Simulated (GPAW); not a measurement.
# Be2C (Fm-3m): dielectric function, part 2 of 2

Aim: the dielectric function of Be2C (Fm-3m), with and without local fields.

GPAW 26.7.0; PBE and many-body steps on it, plane waves.

So far. Step 3 (RPA response): The static value is 6.66. Step 4 (ALDA response): The static value is 6.76.

The database entry behind the starting cell differs from later determinations by our own check (0.1 to 0.3 % short, probably kX units), so it need not match the best structure at ambient conditions.

### 6. RPA response, scissors (10×10×10 mesh, 26 bands, screening to 50 eV, broadening 0.2 eV)

Level of this step: linear response, RPA, on PBE, plane waves, PAW (GPAW).

Input file run.py:

```python
import json
import numpy as np
from gpaw.mpi import world
from gpaw.response.df import DielectricFunction

df = DielectricFunction('full.gpw',
    ecut=50,
    nbands=26,
    eta=0.2,
    frequencies={'type': 'nonlinear', 'domega0': 0.05, 'omega2': 10.0},
    intraband=False,
    eshift=0.5,
    txt='df.txt')
res = {'optical': {}, 'eels': []}
for d in 'x':
    y0, y = df.get_dielectric_function(direction=d, xc='RPA', filename=None)
    res['optical'][d] = [y0.real, y0.imag, y.real, y.imag]
res['w'] = df.get_frequencies()
for q_c in []:
    res['eels'].append(df.get_eels_spectrum(q_c=q_c, xc='RPA', filename=None))

if world.rank == 0:
    with open('result.json', 'w') as f:
        json.dump(res, f, default=lambda x: x.tolist())
```

Run with:

```
$ mpirun -n 4 gpaw python run.py
```

Numbers of over 12 decimals in the logs are rounded to 6 here.

The program printed:

```text
Using integrator: PointIntegrator
NonLinearFrequencyDescriptor(from 0.000 to 69.230 eV, 359 points)
Nonperiodic BCs:  [False False False]
Using integrator: PointIntegrator
NonLinearFrequencyDescriptor(from 0.000 to 69.230 eV, 359 points)
Nonperiodic BCs:  [False False False]

Calculating chi0 body with:
    Ground state adapter containing:
    Number of spins: 1
    Number of kpoints: 1000
    Number of irreducible kpoints: 47
    Number of completely occupied states: 4
    Number of partially occupied states: 4
    Occupied states memory: 0.35595703125 M / cpu

[...]
Ground state adapter containing:
    Number of spins: 1
    Number of kpoints: 1000
    Number of irreducible kpoints: 47
    Number of completely occupied states: 4
    Number of partially occupied states: 4
    Occupied states memory: 0.35595703125 M / cpu

    Linear response parametrization:
    Number of frequency points: 359
    Planewave cutoff: 50.0
    Number of bands: 26
    Number of planewaves: 15
    Broadening (eta): 0.2
Integrating chi0 head and wings.

Symmetries of q_c:
    Direct symmetries (Uq -> q): 48
    Indirect symmetries (TUq -> q): 0
In total 48 allowed symmetries.

  [... matrices ...]
47 groups of equivalent kpoints. 95.3% reduction.

Integral kind: spectral function wings
```

The job ended after 5 s (4 MPI ranks of Intel Xeon Platinum 8223CL at 3.00GHz (Skylake/Cascade Lake), shared host; peak memory 0.76 GiB; 19 s of CPU time).

This step gave:

```
ε at zero frequency           : 6.328
the same without local fields : 6.728
```

The static value is 6.33.

The ε₂ has structure finer than the step of the table below, so its rows give means over 2.5 eV, whole bins alone (the curve runs from 0 to 39.8 eV). Peaks (eV: height): xx, no local fields 7.80: 23.3; xx, local fields 7.80: 21.2.

RPA, broadening 0.2 eV. ε₂ against photon energy; means over each step:

```
photon energy (eV)  xx, no local fields  xx, local fields
               2.5                0.135             0.119
               5.0                 2.13              1.83
               7.5                 14.1              12.3
              10.0                 7.96              8.20
              12.5                 3.21              3.38
              15.0                 1.23              1.33
              17.5                0.694             0.753
              20.0                0.373             0.396
              22.5                0.300             0.306
              25.0                0.344             0.360
              27.5                0.292             0.281
              30.0                0.195             0.191
              32.5                0.130             0.140
              35.0               0.0791            0.0929
              37.5               0.0595            0.0657
```

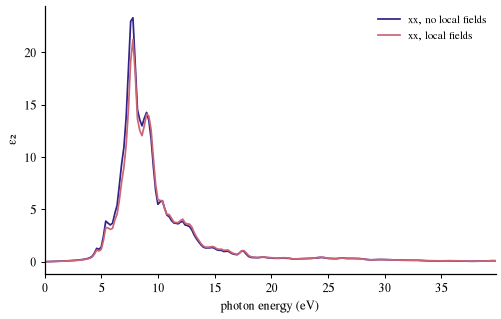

ε₂ against photon energy.

### 7. RPA response, no empty band (10×10×10 mesh, 4 bands, screening to 30 eV, broadening 0.2 eV)

run.py: that of step 6 with these lines changed.

```diff
@@ -6,4 +6,4 @@
 df = DielectricFunction('full.gpw',
-    ecut=50,
-    nbands=26,
+    ecut=30,
+    nbands=4,
     eta=0.2,
@@ -11,3 +11,2 @@
     intraband=False,
-    eshift=0.5,
     txt='df.txt')
```

Run with:

```
$ mpirun -n 4 gpaw python run.py
```

The program printed:

```text
Using integrator: PointIntegrator
NonLinearFrequencyDescriptor(from 0.000 to 15.127 eV, 187 points)
Nonperiodic BCs:  [False False False]
Using integrator: PointIntegrator
NonLinearFrequencyDescriptor(from 0.000 to 15.127 eV, 187 points)
Nonperiodic BCs:  [False False False]

Calculating chi0 body with:
    Ground state adapter containing:
    Number of spins: 1
    Number of kpoints: 1000
    Number of irreducible kpoints: 47
    Number of completely occupied states: 4
    Number of partially occupied states: 4
    Occupied states memory: 0.35595703125 M / cpu

[...]
Ground state adapter containing:
    Number of spins: 1
    Number of kpoints: 1000
    Number of irreducible kpoints: 47
    Number of completely occupied states: 4
    Number of partially occupied states: 4
    Occupied states memory: 0.35595703125 M / cpu

    Linear response parametrization:
    Number of frequency points: 187
    Planewave cutoff: 30.0
    Number of bands: 4
    Number of planewaves: 9
    Broadening (eta): 0.2
Integrating chi0 head and wings.

Symmetries of q_c:
    Direct symmetries (Uq -> q): 48
    Indirect symmetries (TUq -> q): 0
In total 48 allowed symmetries.

  [... matrices ...]
47 groups of equivalent kpoints. 95.3% reduction.

Integral kind: spectral function wings
```

The job ended after 4.5 s (4 MPI ranks; peak memory 0.75 GiB; 17 s of CPU time).

This step gave:

```yaml
eps_at_zero_frequency: 1
the_same_without_local_fields: 1
```

The run ended normally, though the input holds a fault or crude settings.

The fault put into this input: no empty band.

### 8. The runs together

Times are wall times on 4 MPI ranks of Intel Xeon Platinum 8223CL at 3.00GHz (Skylake/Cascade Lake), shared host, good to a factor of about two.

```
                                                                                      run  ε(0)  without local fields   time
                                                                             RPA response  6.66                  7.10   11 s
                                                                            ALDA response  6.76                  7.10    6 s
RPA response, fewer bands (10×10×10 mesh, 6 bands, screening to 50 eV, broadening 0.2 eV)  5.54                  5.90  4.8 s
  RPA response, scissors (10×10×10 mesh, 26 bands, screening to 50 eV, broadening 0.2 eV)  6.33                  6.73    5 s
```

### 9. Results

- RPA response: ε(0) 6.66
- ALDA response: ε(0) 6.76
- RPA response, fewer bands (10×10×10 mesh, 6 bands, screening to 50 eV, broadening 0.2 eV): ε(0) 5.54
- RPA response, scissors (10×10×10 mesh, 26 bands, screening to 50 eV, broadening 0.2 eV): ε(0) 6.33

**Reading.** In the optical limit the electronic ε(0) is 6.66, against 7.10 without local fields. ALDA response: ε(0) = 6.76. RPA response, fewer bands (10×10×10 mesh, 6 bands, screening to 50 eV, broadening 0.2 eV): ε(0) = 5.54. RPA response, scissors (10×10×10 mesh, 26 bands, screening to 50 eV, broadening 0.2 eV): ε(0) = 6.33. ε(0) converges slowly with a Γ-centred mesh, and this one is not shown settled. Unless a shift is named, the levels are those of the density functional, and only a kernel with a long-range part can bind an exciton.

[Paths, hosts, dates, memory and timing lines, banners, echoed tables and standing remarks are left out of the program output.]

[Logs are printed without paths, hosts, clocks, repeated set-up lines and the standing remarks that a program may print on its own settings, such as how far it seeks lower states.]

[Runs of the session that timed out or met a known fault of the program may be left out.]

[Hosts, paths, dates, database ids (printed as entryN), source tags and the programs' standing remarks are cut or masked in the printed files.]
